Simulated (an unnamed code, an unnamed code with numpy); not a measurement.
# LiF (Griceite): the band gap under zero-point and thermal motion, part 3 of 4

Aim: by how much do lattice vibrations shift the gap of LiF (Griceite) at 0 K and on heating?

unnamed code; DFT LDA, scalar-relativistic, plane waves, PAW.

So far, gap on the ground-state mesh (eV): step 2 (run at the given cell) 8.84; step 3 (effective masses) 8.84; step 6 (frozen phonon, amplitude 0.25495 amu½ Å) 8.82; step 9 (phonons, q mesh 3×3×3) 8.84. Also highest frequency (cm⁻¹): step 9 616.

### 11. Displaced supercell, sign 1

All modes are displaced at once by their r.m.s. amplitudes at 0 K with random signs.

input.yaml reads:

```yaml
crystal:
  lattice:
    - [0.0, 6.042, 6.042]
    - [6.042, 0.0, 6.042]
    - [6.042, 6.042, 0.0]
  atoms:
    - { symbol: Li, position: [-0.000822188, 0.014282747, -0.0063021414] }
    - { symbol: Li, position: [0.3209852049, 0.0039548453, -0.0074309801] }
    - { symbol: Li, position: [0.6874347807, -0.0179066323, 0.0054061531] }
    - { symbol: Li, position: [-0.0080092157, 0.3322599263, 0.0167253429] }
    - { symbol: Li, position: [0.3330707593, 0.3180930802, 0.015194774] }
    - { symbol: Li, position: [0.6608488854, 0.3278276648, 0.0080349042] }
    - { symbol: Li, position: [-0.0005623575, 0.6699491503, -0.0112324992] }
    - { symbol: Li, position: [0.3207364934, 0.6783273172, -0.0098096519] }
    - { symbol: Li, position: [0.6644669741, 0.6744565221, -0.0007250924] }
    - { symbol: Li, position: [-0.0111199817, 0.0007156665, 0.3411528238] }
    - { symbol: Li, position: [0.3294324339, 0.0091782697, 0.3308454746] }
    - { symbol: Li, position: [0.6480899166, 0.0033150764, 0.354078109] }
    - { symbol: Li, position: [-0.0136265118, 0.3335791649, 0.3287019407] }
    - { symbol: Li, position: [0.335535722, 0.344120552, 0.3367644887] }
    - { symbol: Li, position: [0.6675637553, 0.3200277894, 0.3238518874] }
    - { symbol: Li, position: [0.017782822, 0.6835507949, 0.3185055567] }
    - { symbol: Li, position: [0.3258894591, 0.6742287304, 0.3404361074] }
    - { symbol: Li, position: [0.6645157766, 0.6603177198, 0.3212144105] }
    - { symbol: Li, position: [0.0225134467, 0.0019676411, 0.6655380244] }
    - { symbol: Li, position: [0.3206369849, 0.0102416511, 0.6737460603] }
    - { symbol: Li, position: [0.6509783096, -0.0028042882, 0.6686925233] }
    - { symbol: Li, position: [-0.0219182665, 0.3519968706, 0.6965849554] }
    - { symbol: Li, position: [0.3500738357, 0.3375216332, 0.6527648148] }
    - { symbol: Li, position: [0.6686709878, 0.3347395335, 0.6663907125] }
    - { symbol: Li, position: [0.0007624814, 0.6582305371, 0.6738097513] }
    - { symbol: Li, position: [0.3095790832, 0.6665141445, 0.7030124291] }
    - { symbol: Li, position: [0.6656508737, 0.6503833939, 0.6652307739] }
    - { symbol: F, position: [0.1581814766, 0.1733297234, 0.1656538346] }
    - { symbol: F, position: [0.4965419641, 0.1529809136, 0.1718351474] }
    - { symbol: F, position: [0.8185386501, 0.1898461262, 0.1583450171] }
    - { symbol: F, position: [0.1811621913, 0.4840507087, 0.1697649069] }
    - { symbol: F, position: [0.4954409386, 0.5038523848, 0.1627244997] }
    - { symbol: F, position: [0.8295971155, 0.5117512298, 0.1699230075] }
    - { symbol: F, position: [0.177303234, 0.8325828703, 0.1554660507] }
    - { symbol: F, position: [0.4943904435, 0.8353866965, 0.1730979207] }
    - { symbol: F, position: [0.8326636386, 0.8395733354, 0.1480768739] }
    - { symbol: F, position: [0.1581169555, 0.1552777345, 0.5163053478] }
    - { symbol: F, position: [0.5048486384, 0.1586007983, 0.4979172341] }
    - { symbol: F, position: [0.8359668972, 0.1721839514, 0.4876507759] }
    - { symbol: F, position: [0.1741532485, 0.4851124178, 0.5040106871] }
    - { symbol: F, position: [0.4931798664, 0.5044928608, 0.5042662597] }
    - { symbol: F, position: [0.8478191231, 0.494758856, 0.501038928] }
    - { symbol: F, position: [0.1690952507, 0.8385463644, 0.48735548] }
    - { symbol: F, position: [0.505336236, 0.8331255075, 0.5041563864] }
    - { symbol: F, position: [0.8397967984, 0.8201304934, 0.5033248039] }
    - { symbol: F, position: [0.1771882224, 0.1608279062, 0.8293766928] }
    - { symbol: F, position: [0.4880216314, 0.1709244352, 0.8334064507] }
    - { symbol: F, position: [0.8332265208, 0.1789707907, 0.832150436] }
    - { symbol: F, position: [0.1623257343, 0.5110224996, 0.8345366476] }
    - { symbol: F, position: [0.5040408318, 0.4839021429, 0.8428808562] }
    - { symbol: F, position: [0.8407967751, 0.4836592665, 0.8524825851] }
    - { symbol: F, position: [0.1693293122, 0.8289233077, 0.8343276035] }
    - { symbol: F, position: [0.5013137491, 0.8352035061, 0.8140975607] }
    - { symbol: F, position: [0.8448076807, 0.8467113236, 0.8198257853] }
kpoints:
  mp_grid: { grid: [2, 2, 2] }
hamiltonian:
  xc: lda
scf:
  occupations: { method: gaussian, width: 0.01 }
  n_extra_bands: 13
output:
  stress: true
  eigenvalues: true
  eigenstates:
    kpoints:
      - [0.0, 0.831510127, 0.168489873]
      - [0.831510127, 0.0, 0.168489873]
      - [0.831510127, 0.168489873, 0.0]
      - [0.0, 0.0, 0.0]
```

Run with:

```bash
$ dft run input.yaml --threads 4 --pin off --max-ram 16384MiB --backend cpu --events-out ev --progress --plain --runs-dir out
```

Numbers of over 12 decimals in the logs are rounded to 6 here.

Output:

```text
[...]
Crystal: 54 atoms, lattice volume = 441.136 Å³
Basis set: ecut = 420 eV, 8609 PW (Γ)
Bands: 148, of which v1, the nominal top of the filled ones, is band 135 counted from 1 (134 counted from 0)
Symmetry: 1 space group operations
[...]
k-points: 8
[...]
SCF iter   1: F=—  HF=-26962.953753 eV  |F-HF|=—  |Δ(HF+E_count)|=         —  Δρ=2.18e-2  dr2=1.43e0  ethr=1.77e-3  ⟨swp⟩=6.9  Hψ=4859  notcnv=0
[...]
SCF iter   8: F=-26962.391978 eV  HF=-26962.391978 eV  |F-HF|=6.02e-8  |Δ(HF+E_count)|=   1.50e-8  Δρ=5.18e-6  dr2=6.70e-8  ethr=3.70e-11  ⟨swp⟩=8.9  Hψ=4996  notcnv=0
SCF 1 converged in 8 iterations: F = -26962.391978 eV  dr2 = 6.70e-8
[...]
SCF converged after 8 iterations
Free energy (F): -26962.391978 eV
[...]
Internal energy: -26962.391978 eV  (E = F + TS)
E sigma→0 (E₀):  -26962.391978 eV
Fermi energy:    5.108594 eV
[...]
--- Stress (GPa, compression-positive) ---
       -4.382854       0.088238       0.004916
        0.088238      -4.852984       0.023196
        0.004916       0.023196      -5.045990
  P = ⅓ Tr σ = -4.7606 GPa (-47.606 kbar)
--- Band table (eV; the first three rows and the last of 8) ---
  k-point 0: bands = [... 131 lower, 0.6636, 0.7680, 0.7734, 0.9208, 9.2964, 10.5554, 10.7303, 10.8401, ... 9 higher]
  k-point 1: bands = [... 131 lower, 0.5858, 0.6220, 0.7427, 0.9063, 9.9194, 10.0363, 10.8323, 11.2862, ... 9 higher]
  k-point 2: bands = [... 131 lower, 0.6226, 0.7060, 0.7349, 0.7630, 9.8822, 10.0938, 10.9625, 11.0603, ... 9 higher]
  k-point 7: bands = [... 131 lower, 0.5959, 0.6445, 0.7507, 0.9080, 9.8697, 10.0902, 10.9011, 11.2259, ... 9 higher]
```

Wall time 10 s (4 threads of Intel Xeon 6975P-C (Granite Rapids), shared host); peak memory 1.9 GiB; 40 s of CPU time.

This step gave:

| Item | Value |
| --- | --- |
| free energy | -26962.3920 eV |
| pressure | -4.761 GPa |
| energy per atom | -499.3036 eV |

From the run's Fermi level; bands 1 to 135 are filled. Levels at the listed points:

```tsv
k1	k2	k3	band 133 (eV)	band 134 (eV)	band 135 (eV)	band 136 (eV)	band 137 (eV)	band 138 (eV)
0	0.8315	0.1685	-4.433	-4.35	-4.236	4.428	5.439	5.569
0.8315	0	0.1685	-4.444	-4.364	-4.235	4.429	5.396	5.619
0.8315	0.1685	0	-4.394	-4.379	-4.332	4.426	5.439	5.604
0	0	0	-4.341	-4.335	-4.188	4.188	5.447	5.622
```

The run ends at a pressure of -4.76 GPa.

### 12. Displaced supercell, sign -1

The mirror configuration, which cancels the odd orders.

input.yaml reads:

```yaml
crystal:
  lattice:
    - [0.0, 6.042, 6.042]
    - [6.042, 0.0, 6.042]
    - [6.042, 6.042, 0.0]
  atoms:
    - { symbol: Li, position: [0.000822188, -0.014282747, 0.0063021414] }
    - { symbol: Li, position: [0.3456814618, -0.0039548453, 0.0074309801] }
    - { symbol: Li, position: [0.6458985526, 0.0179066323, -0.0054061531] }
    - { symbol: Li, position: [0.0080092157, 0.3344067403, -0.0167253429] }
    - { symbol: Li, position: [0.3335959074, 0.3485735865, -0.015194774] }
    - { symbol: Li, position: [0.672484448, 0.3388390019, -0.0080349042] }
    - { symbol: Li, position: [0.0005623575, 0.663384183, 0.0112324992] }
    - { symbol: Li, position: [0.3459301733, 0.6550060161, 0.0098096519] }
    - { symbol: Li, position: [0.6688663592, 0.6588768112, 0.0007250924] }
    - { symbol: Li, position: [0.0111199817, -0.0007156665, 0.3255138428] }
    - { symbol: Li, position: [0.3372342328, -0.0091782697, 0.3358211921] }
    - { symbol: Li, position: [0.6852434168, -0.0033150764, 0.3125885577] }
    - { symbol: Li, position: [0.0136265118, 0.3330875018, 0.3379647259] }
    - { symbol: Li, position: [0.3311309447, 0.3225461147, 0.329902178] }
    - { symbol: Li, position: [0.665769578, 0.3466388773, 0.3428147793] }
    - { symbol: Li, position: [-0.017782822, 0.6497825384, 0.34816111] }
    - { symbol: Li, position: [0.3407772076, 0.6591046029, 0.3262305592] }
    - { symbol: Li, position: [0.6688175568, 0.6730156135, 0.3454522561] }
    - { symbol: Li, position: [-0.0225134467, -0.0019676411, 0.6677953089] }
    - { symbol: Li, position: [0.3460296818, -0.0102416511, 0.659587273] }
    - { symbol: Li, position: [0.6823550237, 0.0028042882, 0.66464081] }
    - { symbol: Li, position: [0.0219182665, 0.3146697961, 0.636748378] }
    - { symbol: Li, position: [0.3165928309, 0.3291450335, 0.6805685186] }
    - { symbol: Li, position: [0.6646623455, 0.3319271332, 0.6669426208] }
    - { symbol: Li, position: [-0.0007624814, 0.6751027962, 0.659523582] }
    - { symbol: Li, position: [0.3570875835, 0.6668191888, 0.6303209042] }
    - { symbol: Li, position: [0.6676824596, 0.6829499395, 0.6681025594] }
    - { symbol: F, position: [0.1751518567, 0.16000361, 0.1676794987] }
    - { symbol: F, position: [0.5034580359, 0.1803524197, 0.1614981859] }
    - { symbol: F, position: [0.8481280166, 0.1434872071, 0.1749883163] }
    - { symbol: F, position: [0.1521711421, 0.5159492913, 0.1635684264] }
    - { symbol: F, position: [0.5045590614, 0.4961476152, 0.1706088337] }
    - { symbol: F, position: [0.8370695512, 0.4882487702, 0.1634103259] }
    - { symbol: F, position: [0.1560300993, 0.8340837964, 0.1778672826] }
    - { symbol: F, position: [0.5056095565, 0.8312799702, 0.1602354126] }
    - { symbol: F, position: [0.8340030281, 0.8270933313, 0.1852564594] }
    - { symbol: F, position: [0.1752163778, 0.1780555988, 0.4836946522] }
    - { symbol: F, position: [0.4951513616, 0.174732535, 0.5020827659] }
    - { symbol: F, position: [0.8306997695, 0.161149382, 0.5123492241] }
    - { symbol: F, position: [0.1591800848, 0.5148875822, 0.4959893129] }
    - { symbol: F, position: [0.5068201336, 0.4955071392, 0.4957337403] }
    - { symbol: F, position: [0.8188475435, 0.505241144, 0.498961072] }
    - { symbol: F, position: [0.1642380827, 0.8281203023, 0.51264452] }
    - { symbol: F, position: [0.494663764, 0.8335411592, 0.4958436136] }
    - { symbol: F, position: [0.8268698683, 0.8465361733, 0.4966751961] }
    - { symbol: F, position: [0.156145111, 0.1725054271, 0.8372899739] }
    - { symbol: F, position: [0.5119783686, 0.1624088982, 0.833260216] }
    - { symbol: F, position: [0.8334401459, 0.1543625426, 0.8345162307] }
    - { symbol: F, position: [0.171007599, 0.4889775004, 0.8321300191] }
    - { symbol: F, position: [0.4959591682, 0.5160978571, 0.8237858105] }
    - { symbol: F, position: [0.8258698916, 0.5163407335, 0.8141840816] }
    - { symbol: F, position: [0.1640040211, 0.837743359, 0.8323390632] }
    - { symbol: F, position: [0.4986862509, 0.8314631606, 0.852569106] }
    - { symbol: F, position: [0.8218589859, 0.8199553431, 0.8468408813] }
kpoints:
  mp_grid: { grid: [2, 2, 2] }
hamiltonian:
  xc: lda
scf:
  occupations: { method: gaussian, width: 0.01 }
  n_extra_bands: 13
output:
  stress: true
  eigenvalues: true
  eigenstates:
    kpoints:
      - [0.0, 0.831510127, 0.168489873]
      - [0.831510127, 0.0, 0.168489873]
      - [0.831510127, 0.168489873, 0.0]
      - [0.0, 0.0, 0.0]
```

Output:

```text
[...]
Crystal: 54 atoms, lattice volume = 441.136 Å³
Basis set: ecut = 420 eV, 8609 PW (Γ)
Bands: 148, of which v1, the nominal top of the filled ones, is band 135 counted from 1 (134 counted from 0)
Symmetry: 1 space group operations
[...]
k-points: 8
[...]
k-point 0: bands = [... 131 lower, 0.7576, 0.7857, 0.8602, 0.8938, 9.3168, 10.7410, 10.7674, 10.7790, ... 9 higher]
  k-point 1: bands = [... 131 lower, 0.6511, 0.7335, 0.7649, 0.8593, 9.9854, 10.0202, 10.9258, 11.2829, ... 9 higher]
  k-point 2: bands = [... 131 lower, 0.6041, 0.7418, 0.7906, 0.8366, 9.9360, 10.0825, 10.9281, 11.2862, ... 9 higher]
  k-point 7: bands = [... 131 lower, 0.6683, 0.7200, 0.8495, 0.8807, 9.9157, 10.0985, 10.9298, 11.3038, ... 9 higher]
[key lines of the parts left out:]
SCF converged after 9 iterations
Free energy (F): -26962.440324 eV
Fermi energy:    5.105274 eV
P = ⅓ Tr σ = -4.8502 GPa (-48.502 kbar)
```

It took 11 s on 4 threads; peak memory 1.9 GiB.

Numbers from this step:

- free energy: -26962.4403 eV
- pressure: -4.850 GPa
- energy per atom: -499.3045 eV

From the run's Fermi level; bands 1 to 135 are filled. Levels at the listed points:

```tsv
k1	k2	k3	band 133 (eV)	band 134 (eV)	band 135 (eV)	band 136 (eV)	band 137 (eV)	band 138 (eV)
0	0.8315	0.1685	-4.345	-4.337	-4.248	4.455	5.529	5.582
0.8315	0	0.1685	-4.37	-4.342	-4.242	4.456	5.487	5.609
0.8315	0.1685	0	-4.349	-4.319	-4.267	4.454	5.516	5.597
0	0	0	-4.32	-4.245	-4.212	4.212	5.636	5.662
```

The run ends at a pressure of -4.85 GPa.

### 13. The gap's renormalisation, supercell 3×3×3

Each thermal configuration displaces all atoms of the supercell along all modes at once, with r.m.s. amplitudes and random signs, and is paired with its mirror image. A pair's edges are averaged and taken against the cell at rest. The pairs give the spread. Only the first pair of displaced runs is shown.

This step: DFT LDA, scalar-relativistic, plane waves, PAW (unnamed code with numpy post-processing).

This step gave:

```yaml
gap_at_rest: 8.841 eV
modes_left_out: 0
atoms: 54
zero_point_renormalisation: -421.4 meV
froehlich_term_left_out: -940.6 meV at 0 K: isotropic Froehlich term of the waves longer than the supercell, not in the shifts above
```

Fixed cell; edges from the mean electrostatic potential; means over the degenerate sets; no Froehlich term for waves longer than the supercell. Renormalisation, by row:

```tsv
T (K)	pairs of lines	gap shift (meV)	standard error (meV)	valence edge (meV)	conduction edge (meV)	potential energy (meV/atom)	harmonic value (meV/atom)	pressure change (GPa)
0	4	-421.4	22.7	304	-117.4	28.94	27.43	1.61
300	4	-562.8	29.3	367.7	-195.1	49.72	45.06	2.9
600	4	-879.6	42.4	539.5	-340.1	95.45	79.77	5.47
```

Electron-phonon part at fixed cell. Gap against temperature:

```tsv
temperature (K)	gap (eV)
0	8.42
300	8.28
600	7.96
```

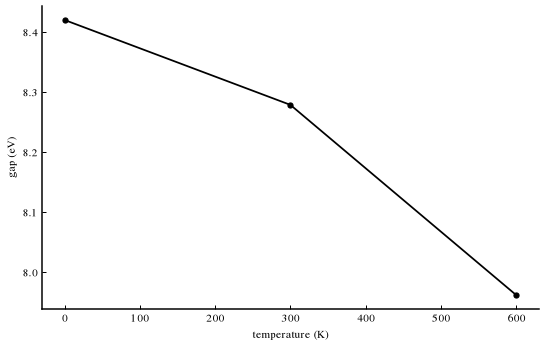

Gap against temperature.

### 14. Phonons, q mesh 4×4×4

This step: DFT LDA, scalar-relativistic, plane waves, PAW (unnamed code).

System of this step: LiF (Griceite). It takes space group Fm-3m (No. 225, cubic). The conventional cell has a = 4.028 Å, b = 4.028 Å, c = 4.028 Å, α = 90.00°, β = 90.00°, γ = 90.00°. Nearest to Li lie 6 F at 2.01 Å. F has 6 Li at 2.01 Å nearest. Farther neighbours and most contacts between anions are not listed.

input.yaml reads:

```yaml
crystal:
  lattice:
    - [0.0, 2.014, 2.014]
    - [2.014, 0.0, 2.014]
    - [2.014, 2.014, 0.0]
  atoms:
    - { symbol: Li, position: [0.0, 0.0, 0.0] }
    - { symbol: F, position: [0.5, 0.5, 0.5] }
kpoints:
  mp_grid: { grid: [12, 12, 12] }
hamiltonian:
  xc: lda
scf:
  occupations: { method: fixed }
output:
  eigenvalues: true
phonons:
  method: dfpt
  qmesh: [4, 4, 4]
  temperatures: { t_max: 1000, t_step: 50 }
  qpath:
    path:
      - [[0.0, 0.0, 0.0], [0.5, 0.0, 0.5], [0.625, 0.25, 0.625]]
      - [[0.375, 0.375, 0.75], [0.0, 0.0, 0.0], [0.5, 0.5, 0.5], [0.5, 0.25, 0.75], [0.5, 0.0, 0.5]]
    npoints: 10
```

Output:

```text
[...]
Crystal: 2 atoms, lattice volume = 16.338 Å³
Basis set: ecut = 420 eV, 331 PW (Γ), exchange–correlation on 40×40×40 points (8 copies of the dense FFT grid, shifted against one another)
Bands: 9, of which v1, the nominal top of the filled ones, is band 5 counted from 1 (4 counted from 0)
Symmetry: 48 space group operations
k-points: 72 of 1728
[...]
optical modes at Γ + LO–TO along q̂ = [0.0000, 1.0000, 0.0000]:
      ω (cm⁻¹)  modes    IR ((D/Å)²/amu)
        259.34      2            10.0144
        616.27      1             5.0072
  optical modes at Γ + LO–TO along q̂ = [0.0000, 0.0000, 1.0000]:
      ω (cm⁻¹)  modes    IR ((D/Å)²/amu)
        259.34      2            10.0144
        616.27      1             5.0072
--- Phonons (arbitrary-q DFPT): 8 irreducible q on the 4×4×4 mesh ---
[...]
interpolated dispersion: 63 rows × 6 modes
[...]
[key lines of the parts left out:]
SCF converged after 7 iterations
Free energy (F): -998.666301 eV
Fermi energy:    0.582243 eV
```

Run time: 23 s. Hardware: 4 threads; peak memory 0.91 GiB.

### 15. Reference at rest, 128 atoms

System of this step: LiF (Griceite). The cell holds 128 atoms: 64 Li and 64 F. Its edges and angles: a = 11.393 Å, b = 11.393 Å, c = 11.393 Å, α = 60.0°, β = 60.0°, γ = 60.0°. It derives from LiF, repeated 4×4×4.

input.yaml reads:

```yaml
crystal:
  lattice:
    - [0.0, 8.056, 8.056]
    - [8.056, 0.0, 8.056]
    - [8.056, 8.056, 0.0]
  atoms:
    - { symbol: Li, position: [0.0, 0.0, 0.0] }
    - { symbol: Li, position: [0.25, 0.0, 0.0] }
    - { symbol: Li, position: [0.5, 0.0, 0.0] }
    - { symbol: Li, position: [0.75, 0.0, 0.0] }
    - { symbol: Li, position: [0.0, 0.25, 0.0] }
    - { symbol: Li, position: [0.25, 0.25, 0.0] }
    - { symbol: Li, position: [0.5, 0.25, 0.0] }
    - { symbol: Li, position: [0.75, 0.25, 0.0] }
    - { symbol: Li, position: [0.0, 0.5, 0.0] }
    - { symbol: Li, position: [0.25, 0.5, 0.0] }
    - { symbol: Li, position: [0.5, 0.5, 0.0] }
    - { symbol: Li, position: [0.75, 0.5, 0.0] }
    - { symbol: Li, position: [0.0, 0.75, 0.0] }
    - { symbol: Li, position: [0.25, 0.75, 0.0] }
    - { symbol: Li, position: [0.5, 0.75, 0.0] }
    - { symbol: Li, position: [0.75, 0.75, 0.0] }
    - { symbol: Li, position: [0.0, 0.0, 0.25] }
    - { symbol: Li, position: [0.25, 0.0, 0.25] }
    - { symbol: Li, position: [0.5, 0.0, 0.25] }
    - { symbol: Li, position: [0.75, 0.0, 0.25] }
    - { symbol: Li, position: [0.0, 0.25, 0.25] }
    - { symbol: Li, position: [0.25, 0.25, 0.25] }
    - { symbol: Li, position: [0.5, 0.25, 0.25] }
    - { symbol: Li, position: [0.75, 0.25, 0.25] }
    - { symbol: Li, position: [0.0, 0.5, 0.25] }
    - { symbol: Li, position: [0.25, 0.5, 0.25] }
    - { symbol: Li, position: [0.5, 0.5, 0.25] }
    - { symbol: Li, position: [0.75, 0.5, 0.25] }
    - { symbol: Li, position: [0.0, 0.75, 0.25] }
    - { symbol: Li, position: [0.25, 0.75, 0.25] }
[... 92 atom lines left out ...]
    - { symbol: F, position: [0.625, 0.625, 0.875] }
    - { symbol: F, position: [0.875, 0.625, 0.875] }
    - { symbol: F, position: [0.125, 0.875, 0.875] }
    - { symbol: F, position: [0.375, 0.875, 0.875] }
    - { symbol: F, position: [0.625, 0.875, 0.875] }
    - { symbol: F, position: [0.875, 0.875, 0.875] }
kpoints:
  mp_grid: { grid: [2, 2, 2] }
hamiltonian:
  xc: lda
scf:
  occupations: { method: gaussian, width: 0.01 }
  n_extra_bands: 32
output:
  stress: true
  eigenvalues: true
  eigenstates:
    kpoints:
      - [0.0, 0.775346836, 0.224653164]
      - [0.775346836, 0.0, 0.224653164]
      - [0.775346836, 0.224653164, 0.0]
      - [0.0, 0.0, 0.0]
```

Output:

```text
[...]
Crystal: 128 atoms, lattice volume = 1045.655 Å³
Basis set: ecut = 420 eV, 20395 PW (Γ)
Bands: 352, of which v1, the nominal top of the filled ones, is band 320 counted from 1 (319 counted from 0)
Symmetry: 3072 space group operations
[...]
k-points: 3 of 8
[...]
-0.000000      -6.462034      -0.000000
       -0.000000      -0.000000      -6.462034
  P = ⅓ Tr σ = -6.4620 GPa (-64.620 kbar)
--- Band table (eV) ---
  k-point 0: bands = [... 316 lower, 0.4628, 0.5808, 0.5808, 0.5808, 9.4241, 10.6335, 10.6335, 10.6335, ... 28 higher]
  k-point 1: bands = [... 316 lower, 0.5456, 0.5456, 0.5456, 0.5456, 9.8524, 9.8524, 10.8578, 10.8578, ... 28 higher]
  k-point 2: bands = [... 316 lower, 0.5695, 0.5695, 0.5695, 0.5695, 10.0495, 10.0495, 10.4613, 10.4613, ... 28 higher]
[key lines of the parts left out:]
SCF converged after 7 iterations
Free energy (F): -63914.633953 eV
Fermi energy:    5.002434 eV
```

Elapsed: 26 s, on 4 threads; peak memory 7.7 GiB.

The run ends at a pressure of -6.46 GPa.

### 16. The gap's renormalisation, supercell 4×4×4

This step: DFT LDA, scalar-relativistic, plane waves, PAW (unnamed code with numpy post-processing).

Numbers from this step:

```
atoms                      : 128
zero point renormalisation : -554.7 meV
Fröhlich term left out     : -830.1 meV at 0 K: isotropic Froehlich term of the waves longer than the supercell, not in the shifts above
```

Fixed cell; edges from the mean electrostatic potential; means over the degenerate sets; no Froehlich term for waves longer than the supercell. Renormalisation, by row:

```tsv
T (K)	pairs of lines	gap shift (meV)	standard error (meV)	valence edge (meV)	conduction edge (meV)	potential energy (meV/atom)	harmonic value (meV/atom)	pressure change (GPa)
0	2	-554.7	22.5	413.1	-141.5	29.1	27.66	1.6
300	2	-727.4	29.3	496.3	-231	49.98	45.54	2.88
600	2	-1133	49.3	732.8	-400	95.56	80.63	5.42
```

[end of part 3 of 4]

[Launcher and loader lines and one remark on files are left out of these logs.]

[Logs are printed without paths, hosts, clocks, repeated set-up lines and the standing remarks that a program may print on its own settings, such as how far it seeks lower states.]

[Hosts, paths, dates, database ids (printed as entryN), source tags and the programs' standing remarks are cut or masked in the printed files.]
